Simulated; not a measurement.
Geometry relaxation, with input and output: Ga6N5 (part 1 of 2)

The run: geometry relaxation of Ga6N5 (defect cell, 11 atoms in the cell). Method and program: DFT PBE, scalar-relativistic, plane waves, PAW, spin-polarised.

The structure derives from a Materials Project entry. It belongs to a series of runs on one base structure; here: N vacancy (site b), charge +0, atoms relaxed at the host's cell, started again with a moment of 3 μB. Figures and captions count atoms from 1; the log counts them from 0 in places.

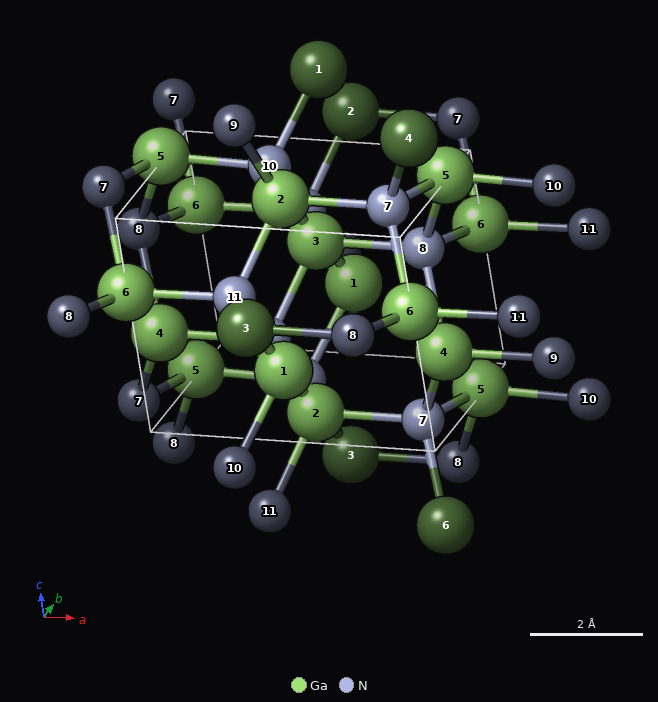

**Figure 1.** The starting structure (ball-and-stick view of the cell of the calculation, seen slightly off an axis; neighbours outside the cell are drawn fainter; atoms are numbered from 1 in the order of the input). Near neighbours in the crystal (not all of them lie inside the picture): Ga has 3 N at 1.97 to 2.01 Å; Ga has 4 N at 1.97 to 1.98 Å; N has 4 Ga at 1.97 to 2.01 Å.

**The input**
```yaml
crystal:
  lattice:
    - [0.0, 0.0, 5.2431684095]
    - [-4.8275562239, 2.7871908853, 0.0]
    - [1.0e-10, -5.5743817708, 0.0]
  atoms:
    - { symbol: Ga, position: [0.5085135141, 0.0, 0.3333333333], spin: 0.75 }
    - { symbol: Ga, position: [0.4987881305, 0.3333333333, 0.0] }
    - { symbol: Ga, position: [0.4987881305, 0.6666666667, 0.6666666667] }
    - { symbol: Ga, position: [0.9942312274, 0.319883827, 0.3333333333], spin: 0.75 }
    - { symbol: Ga, position: [0.9942312274, 0.680116173, 0.0134495063], spin: 0.75 }
    - { symbol: Ga, position: [0.9942312274, 1.0, 0.6532171603], spin: 0.75 }
    - { symbol: "N", position: [0.8762724533, 0.3333333333, 0.0] }
    - { symbol: "N", position: [0.8762724533, 0.6666666667, 0.6666666667] }
    - { symbol: "N", position: [0.3776021664, 0.3304614653, 0.3333333333] }
    - { symbol: "N", position: [0.3776021664, 0.6695385347, 0.0028718681] }
    - { symbol: "N", position: [0.3776021664, 1.0, 0.6637947986] }
  host:
    lattice:
      - [3.2183708159, 0.0, 0.0]
      - [-1.609185408, 2.7871908854, 0.0]
      - [0.0, 0.0, 5.2431684095]
    atoms:
      - { symbol: Ga, position: [0.6666666667, 0.3333333333, 0.4991348631] }
      - { symbol: Ga, position: [0.3333333333, 0.6666666667, 0.9991348631] }
      - { symbol: "N", position: [0.6666666667, 0.3333333333, 0.8758651369] }
      - { symbol: "N", position: [0.3333333333, 0.6666666667, 0.3758651369] }
basis:
  ecutwfc: 420
  xc_grid: 2
kpoints:
  mp_grid: { grid: [3, 3, 3], shift: [0.0, 0.0, 0.0] }
hamiltonian:
  xc: pbe
scf:
  occupations: { method: gaussian, width: 0.01 }
output:
  forces: true
  stress: false
  eigenvalues: true
  populations: true
  charged_corrections:
    defect_position: [0.87586514, 0.0, 0.33333333]
    epsilon: [[10.4928, 0.0, 0.0], [0.0, 10.4928, 0.0], [0.0, 0.0, 11.6882]]
  write_density: true
  write_potential: true
  elf: true
  volumetric_format: npy
magnetization:
  spin_polarized: true
relax:
  adjacent_minimum: "off"
  f_tol: 0.025
  max_steps: 45
```

Hardware: 4 threads of Intel Xeon @ 2.70GHz, 189 GiB of memory available, shared host.

Run as:
```bash
dft run input.yaml --threads 4 --pin off --max-ram 10240MiB --backend cpu --events-out ev --progress --plain --runs-dir out
```

**What the program printed**
```
Engine: dft, x86_64-unknown-linux-gnu
Pseudopotentials: kind: paw
Pseudopotential: Ga, paw, valence charge 13, recommended cutoff 420 eV (normal), Ga.paw
Pseudopotential: N, paw, valence charge 5, recommended cutoff 420 eV (normal), N.paw
Functional definition: PBE
  parameter kappa = 0.804
  parameter beta = 0.06672455060314922
  exchange = pbe_x(kappa = kappa, mu = beta*pi^2/3)
  correlation = pbe_c(beta = beta)
Crystal: 11 atoms, lattice volume = 141.097 Å³
Basis set: ecut = 420 eV, 2777 PW (Γ), exchange–correlation on 72×80×80 points (8 copies of the dense FFT grid, shifted against one another)
Bands: 64, of which v1, the nominal top of the filled ones, is band 52 counted from 1 (51 counted from 0)
Symmetry: 6 space group operations
Space group: P31m (ITA 157), of the structure as read, at distance tolerance 5.2e-5 Å
Magnetic group: BNS 157.53 (UNI 1283), of the structure as read, at distance tolerance 5.2e-5 Å
k-points: 7 of 27 (time reversal used)
Non-local potential: Ga, projectors of the file, l = 0: 2, l = 1: 2, l = 2: 3, l = 3: 1
Non-local potential: N, projectors of the file, l = 0: 2, l = 1: 2, l = 2: 1
PAW form: soft (Blöchl's): semilocal exchange-correlation on the pseudo side does not see the compensation charge
PAW one-centre angular grid: Ga, 590 points (default); XC on 64 Gauss nodes
PAW one-centre angular grid: N, 110 points (default); XC on 64 Gauss nodes
Initial density: superposition of atomic densities (chi_scale 0.1, normalization cell, long waves kept (reshape's long-wave potential 0.11 eV rms))
Starting moments: Σ|m| = 3 μB on 4 of 11 sites
Initial wavefunctions: pseudopotential atomic-orbital guess
Functional: x = pbe(κ = 0.804, μ = 0.2195149727645171), c = pbe(β = 0.06672455060314922)
SCF iter   1: F=—  HF=-24622.180177 eV  |F-HF|=—  |Δ(HF+E_count)|=         —  Δρ=8.48e-2 (↑5.96e-2 ↓8.48e-2)  dr2=9.49e0  dr2_m=4.67e0  M=0.481 μB ∫|m|=0.489 μB  β_m=0.30  ethr=3.10e-3  ⟨swp⟩=6.0  Hψ=2957  notcnv=0  defer=2
preconditioner: auto → Resta (q_TF=auto, 2.589 Å⁻¹)  ε∞=4.7  [insulator: Δε(μ)=0.151 eV  Ē_g=16.400 eV  σ=0.010 eV  W_gap=0.74  n_scr=40 (ndim 8)  ℏωp=31.7 eV  f_vac=0.000  D(μ)=8.79/eV (n_scr^D=82)  ε∞_Penn≈4.7]
spin=Collinear: Resta preconditioning applied to the charge; magnetization (m = ρ↑ − ρ↓) channel mixes plain (no charge-response kernel on spin).
SCF iter   2: F=—  HF=-24620.564494 eV  |F-HF|=—  |Δ(HF+E_count)|=    1.62e0  Δρ=5.68e-2 (↑3.89e-2 ↓5.68e-2)  dr2=2.59e0  dr2_m=2.32e0  M=0.481 μB ∫|m|=0.488 μB  β_m=0.30  ethr=3.10e-3  ⟨swp⟩=2.0  Hψ=1282  notcnv=0  defer=72
SCF iter   3: F=—  HF=-24620.141703 eV  |F-HF|=—  |Δ(HF+E_count)|=   4.23e-1  Δρ=3.56e-2 (↑2.83e-2 ↓3.56e-2)  dr2=4.77e-1  dr2_m=1.15e0  M=0.481 μB ∫|m|=0.488 μB  β_m=0.30  ethr=2.51e-3  ⟨swp⟩=2.0  Hψ=1158  notcnv=0  defer=72
SCF iter   4: F=—  HF=-24620.112305 eV  |F-HF|=—  |Δ(HF+E_count)|=   2.94e-2  Δρ=2.20e-2 (↑2.20e-2 ↓2.04e-2)  dr2=2.23e-2  dr2_m=5.76e-1  M=0.481 μB ∫|m|=0.491 μB  β_m=0.30  ethr=4.64e-4  ⟨swp⟩=2.0  Hψ=1143  notcnv=0  defer=74
SCF iter   5: F=—  HF=-24620.141017 eV  |F-HF|=—  |Δ(HF+E_count)|=   2.87e-2  Δρ=1.58e-2 (↑1.58e-2 ↓1.42e-2)  dr2=1.04e-2  dr2_m=2.87e-1  M=0.481 μB ∫|m|=0.493 μB  β_m=0.30  ethr=2.16e-5  ⟨swp⟩=2.5  Hψ=1282  notcnv=0  defer=74
SCF iter   6: F=—  HF=-24620.158934 eV  |F-HF|=—  |Δ(HF+E_count)|=   1.79e-2  Δρ=1.07e-2 (↑1.07e-2 ↓1.04e-2)  dr2=9.36e-4  dr2_m=1.43e-1  M=0.481 μB ∫|m|=0.496 μB  β_m=0.30  ethr=1.01e-5  ⟨swp⟩=2.9  Hψ=1612  notcnv=0  defer=74
SCF iter   7: F=—  HF=-24620.165400 eV  |F-HF|=—  |Δ(HF+E_count)|=   6.47e-3  Δρ=7.46e-3 (↑7.40e-3 ↓7.46e-3)  dr2=8.14e-5  dr2_m=7.14e-2  M=0.481 μB ∫|m|=0.497 μB  β_m=0.30  ethr=9.08e-7  ⟨swp⟩=2.0  Hψ=1644  notcnv=0  defer=74
Mixer restart at iter 7: flushing history
spin-set hold released at iteration 7 (site moments contracting): the magnetisation degrees of freedom join the quasi-Newton model from the next iteration; the mixer history was flushed
SCF iter   8: F=—  HF=-24620.168721 eV  |F-HF|=—  |Δ(HF+E_count)|=   3.32e-3  Δρ=5.28e-3 (↑5.22e-3 ↓5.28e-3)  dr2=4.63e-5  dr2_m=3.56e-2  M=0.481 μB ∫|m|=0.499 μB  β_m=0.65  ethr=7.90e-8  ⟨swp⟩=2.0  Hψ=1541  notcnv=0  defer=74
SCF iter   9: F=—  HF=-24620.172253 eV  |F-HF|=—  |Δ(HF+E_count)|=   3.53e-3  Δρ=1.00e-4 (↑9.57e-5 ↓1.00e-4)  dr2=6.55e-6  dr2_m=1.05e-5  M=0.481 μB ∫|m|=0.504 μB  β_m=0.82  ethr=4.50e-8  ⟨swp⟩=3.1  Hψ=1860  notcnv=0  defer=74
SCF iter  10: F=—  HF=-24620.172107 eV  |F-HF|=—  |Δ(HF+E_count)|=   1.46e-4  Δρ=4.90e-5 (↑4.90e-5 ↓3.49e-5)  dr2=3.14e-6  dr2_m=1.62e-6  M=0.481 μB ∫|m|=0.504 μB  β_m=0.91  ethr=6.36e-9  ⟨swp⟩=15.9  Hψ=8176  notcnv=0
SCF iter  11: F=—  HF=-24620.172110 eV  |F-HF|=—  |Δ(HF+E_count)|=   2.74e-6  Δρ=3.38e-5 (↑2.51e-5 ↓3.38e-5)  dr2=4.08e-6  dr2_m=2.13e-7  M=0.481 μB ∫|m|=0.504 μB  β_m=0.76  ethr=3.05e-9  ⟨swp⟩=10.4  Hψ=7398  notcnv=0
SCF iter  12: F=—  HF=-24620.172108 eV  |F-HF|=—  |Δ(HF+E_count)|=   1.65e-6  Δρ=5.30e-6 (↑5.17e-6 ↓5.30e-6)  dr2=4.58e-8  dr2_m=2.57e-8  M=0.481 μB ∫|m|=0.504 μB  β_m=0.88  ethr=3.05e-9  ⟨swp⟩=9.6  Hψ=7043  notcnv=0
SCF iter  13: F=-24620.172109 eV  HF=-24620.172109 eV  |F-HF|=1.33e-8  |Δ(HF+E_count)|=   9.81e-8  Δρ=1.38e-6 (↑1.35e-6 ↓1.38e-6)  dr2=8.47e-9  dr2_m=2.23e-10  M=0.481 μB ∫|m|=0.504 μB  ethr=4.45e-11  ⟨swp⟩=7.0  Hψ=4788  notcnv=0
SCF 1 converged in 13 iterations: F = -24620.172109 eV  dr2 = 8.47e-9
  greatest PAW one-centre occupation: 0.995 electrons in one spin orbital (limit 2), on the Ga atom at site 0 (counted from 0), in its partial waves of l = 2
relax step   1: F+E_penalty+E_count = -24620.17210856 eV  Δ(F+E_penalty+E_count) = +0.000e0 eV  max|allowed force component| = 2.052e-2 eV/Å  Δτ_max = 0.0000 Å  (13 SCF iters, dr2 threshold 1.56e-5 eV, accepted)
Initial density: handed on by an earlier stage of this run
Starting moments: Σ|m| = 3 μB on 4 of 11 sites; this step starts from the density that it was given
Initial wavefunctions: those handed on with the density
iter 1 solved again at ethr=8.23e-12 eV; its pass at ethr=3.10e-3 eV (dr2=8.47e-9 eV) is discarded
SCF iter   1: F=—  HF=-24620.172109 eV  |F-HF|=—  |Δ(HF+E_count)|=         —  Δρ=1.38e-6 (↑1.35e-6 ↓1.38e-6)  dr2=8.47e-9  dr2_m=2.23e-10  M=0.481 μB ∫|m|=0.504 μB  β_m=0.30  ethr=8.23e-12  ⟨swp⟩=1.0  Hψ=2184  notcnv=0
preconditioner: auto → Resta (q_TF=auto, 2.589 Å⁻¹)  ε∞=4.9  [insulator: Δε(μ)=0.110 eV  Ē_g=16.164 eV  σ=0.010 eV  W_gap=0.91  n_scr=40 (ndim 8)  ℏωp=31.7 eV  f_vac=0.002  D(μ)=9.98/eV (n_scr^D=106)  ε∞_Penn≈4.9]
spin=Collinear: Resta preconditioning applied to the charge; magnetization (m = ρ↑ − ρ↓) channel mixes plain (no charge-response kernel on spin).
iter 2 did not close the SCF: its close was put off for a magnetic moment that had not settled (scf_convergence_deferred on its scf_iter line)
SCF iter   2: F=-24620.172109 eV  HF=-24620.172109 eV  |F-HF|=3.64e-12  |Δ(HF+E_count)|=   3.94e-9  Δρ=6.77e-7 (↑6.10e-7 ↓6.77e-7)  dr2=1.45e-9  dr2_m=1.93e-10  M=0.481 μB ∫|m|=0.504 μB  β_m=0.37  ethr=8.22e-12  ⟨swp⟩=6.0  Hψ=4468  notcnv=0
iter 3 did not close the SCF: its close was put off for a magnetic moment that had not settled (scf_convergence_deferred on its scf_iter line)
SCF iter   3: F=-24620.172109 eV  HF=-24620.172109 eV  |F-HF|=5.75e-10  |Δ(HF+E_count)|=  3.75e-10  Δρ=4.32e-7 (↑3.44e-7 ↓4.32e-7)  dr2=4.91e-10  dr2_m=1.16e-10  M=0.481 μB ∫|m|=0.504 μB  β_m=0.68  ethr=1.41e-12  ⟨swp⟩=4.0  Hψ=4570  notcnv=0
SCF iter   4: F=-24620.172109 eV  HF=-24620.172109 eV  |F-HF|=3.64e-11  |Δ(HF+E_count)|=  8.59e-10  Δρ=1.10e-7 (↑9.56e-8 ↓1.10e-7)  dr2=4.17e-11  dr2_m=3.59e-12  M=0.481 μB ∫|m|=0.504 μB  ethr=1.00e-12  ⟨swp⟩=4.0  Hψ=4231  notcnv=0
SCF 2 converged in 4 iterations: F = -24620.172109 eV  dr2 = 4.17e-11
relax step   2: F+E_penalty+E_count = -24620.17210857 eV  Δ(F+E_penalty+E_count) = -1.054e-8 eV  max|allowed force component| = 2.055e-2 eV/Å  Δτ_max = 0.0000 Å  (4 SCF iters, accepted)
```

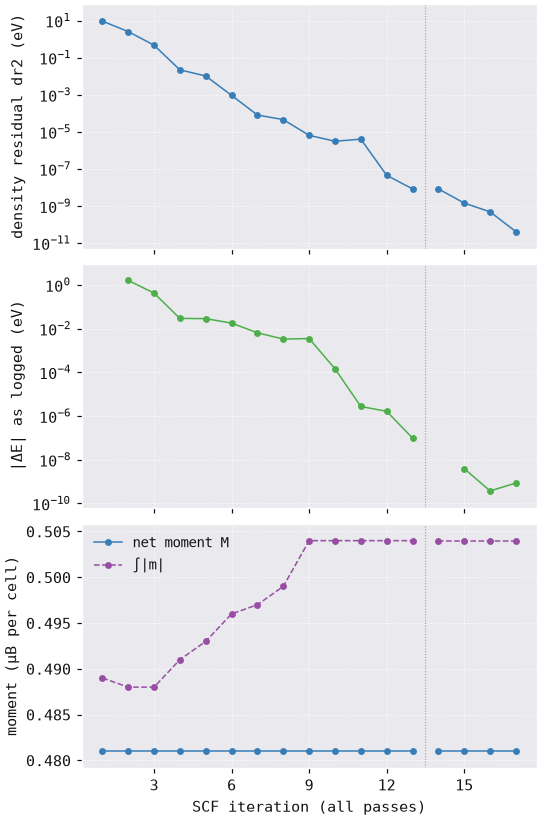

**Figure 2.** Convergence of the self-consistent field: density residual dr2, size of the energy change and magnetic moment against the SCF iteration. The dotted lines part the SCF passes of the relaxation: geometry steps, rejected trials and re-solves on a re-selected basis. The passes take 13 and 4 iterations. The net moment stays at 0.5 μB per cell.

```
SCF converged after 4 iterations
Magnetization: 0.4815 μB (51.7407 up, 51.2593 down)
Absolute magnetization: 0.4875 μB (∫|ρ↑−ρ↓|, with the PAW one-centre terms)
Spin contamination: 0.0004 ħ² per cell (⟨S²⟩ above its minimum at these occupations)
Per-site moments (μB) at R_I (Å): [(0.011772292773511531, 0.8109094974601418), (0.001640463869607394, 0.8131975755426802), (0.0016404638696075192, 0.8131975755426804), (0.018188866545577668, 0.8229433183410736), (0.01818886654557788, 0.8229433183410733), (0.018188866545577973, 0.8229433183410733), (0.022823967891828903, 0.8164257240094153), (0.02282396789182884, 0.8164257240094153), (0.02230684783863212, 0.8109094974601418), (0.022306847838632196, 0.810909497460142), (0.02230684783863237, 0.810909497460142)]
Free energy (F): -24620.172109 eV
Harris-Foulkes:  -24620.172109 eV  (|F-HF|=3.64e-11)
Internal energy: -24620.171609 eV  (E = F + TS)
E sigma→0 (E₀):  -24620.171859 eV
Entropy (-TS):   -0.000499 eV (-0.045 meV/atom)
Fermi energy:    10.921650 eV
--- Per-component energies (eV) ---
  E_band       = -143.551371
  E_kinetic    = 1339.584400
  E_local      = -11859.820180  (includes V_loc(G=0)·N_el)
  E_nonlocal   = 2794.691641
  E_hartree    = 5449.818669
  E_xc         = -709.123442
  E_vxc        = -723.167755  (∫ρ·V_xc dr)
  E_paw        = -12587.664363  (= ΣΔE_a)
  E_vpaw       = -2594.477075  (= ΣTr[D̂ρ^β])
  E_aug_tail   = 0.000146  (compensation charges beyond the density's cutoff)
  E_ewald      = -9047.658481
  E_smearing   = -0.000499  (= −TS)
  E_closure    = -0.000000  (closes the sum)
  Σ components = -24620.172109   (vs F -24620.172109, Δ=0.00e0)
```

The PBE relaxation behind this (11 atoms in its input) took 15 s (wall time) on 4 threads of Intel Xeon at 2.7 GHz. The machine was shared, so the time is rough. The program was a development build.
